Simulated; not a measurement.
# RbBr: zone-centre modes as displacements

RbBr in the cubic space group Pm3̄m, with a = 3.966 Å. Drawn is one of the zone-centre modes. The arrows give direction and relative size of each atom's displacement. Modes computed with LDA by linear response (a plane-wave cutoff of 420 eV and 6 × 6 × 6 k-points).

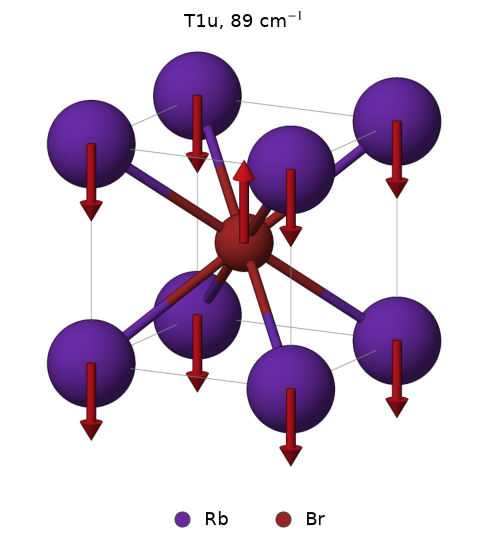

The T1u mode at 89 cm⁻¹ is threefold, so the motion can also point elsewhere; in it the Br and Rb atoms move against each other, Br 1.1 times as far as Rb, the inverse of their mass ratio. It absorbs infrared light. The electric field that a polar vibration sets up near the zone centre splits off a longitudinal mode at a higher frequency, which isn't drawn here.

This is not the usual form of RbBr, which has the space group Fm3̄m.

The run (DFPT phonons, LDA, RbBr, 2 atoms, k-mesh 6×6×6, cutoff 420 eV) took 5.9 s on 4 threads of Arm Neoverse V1, shared host.
